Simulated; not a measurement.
Single-point calculation of CBrClSi

The run: single-point calculation of CBrClSi. Method and program: RKS PBE-D4/def2-TZVPP.

The geometry comes from this level: PBE0-D4/def2-TZVP.

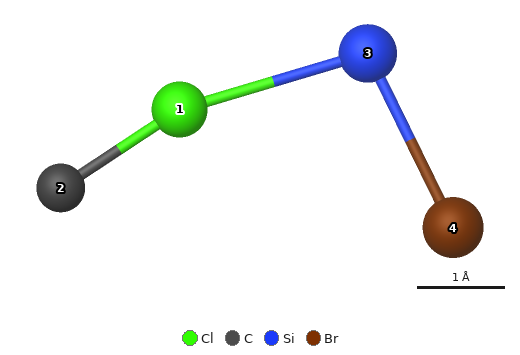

**Figure 1.** The structure (ball-and-stick view, seen on its broad side; atoms are numbered from 1 in the order of the input).

**The input**
```yaml
crystal:
  periodic: [false, false, false]
  atoms:
    - {symbol: Cl, position_ang: [0.819258, -0.046912, 0.688184]}
    - {symbol: C, position_ang: [1.455364, -1.448212, 1.285104]}
    - {symbol: Si, position_ang: [-0.456765, 1.456016, -0.448939]}
    - {symbol: Br, position_ang: [-1.817857, 0.039109, -1.524351]}
basis:
  gaussian: {orbitals: def2-TZVPP}
hamiltonian: {xc: pbe, dispersion: d4}
```

Machine: 2 threads of Arm Neoverse V2, 23 GiB of memory available, shared host.

Run as:
```bash
dft run in.yaml --threads 2 --pin off --events-out ev --progress --plain --max-ram 4352MiB
```

**Output**
```
Functional definition: PBE
  name "PBE"
  cite "Perdew, Burke & Ernzerhof, Phys. Rev. Lett. 77, 3865 (1996) doi:10.1103/PhysRevLett.77.3865"
  parent pbe
  parameter kappa = 0.804
  parameter beta = 0.06672455060314922
  exchange = pbe_x(kappa = kappa, mu = beta*pi^2/3)
  correlation = pbe_c(beta = beta)
1138 factors; their error is unknown
mean field evaluation 1: about -91449.4668 eV, gradient 5.4e1 eV
mean field evaluation 2: about -91334.9991 eV, gradient 1.4e2 eV
mean field evaluation 4: about -91445.6196 eV, gradient 5.4e1 eV
mean field evaluation 8: about -91457.8306 eV, gradient 7.1e0 eV
mean field evaluation 16: about -91458.0191 eV, gradient 8.1e-2 eV
mean field evaluation 32: about -91457.9592 eV, gradient 1.8e0 eV
mean field -91457.97244765 eV, -3361.0184950109 hartree, gradient 1.1e-5 eV, S^2 0.000000; 4 other end points of the search recorded, 0 dependent functions left out
reference -91457.97248356 eV, -3361.0184963304 hartree; 36, 36 occupied and 127, 127 virtual orbitals, 1138 factors
Total energy: -91458.11921745 eV, -3361.0238887014 hartree
```

**Summary**

- outcome: converged
- total energy: −91458.1192 eV
- mean-field energy: −91457.9725 eV
- dispersion energy: −0.1467 eV
- SCF solution under orbital rotations: stable
- wall time: 5.5 s (CPU time 10 s)
- peak memory: 0.2 GiB
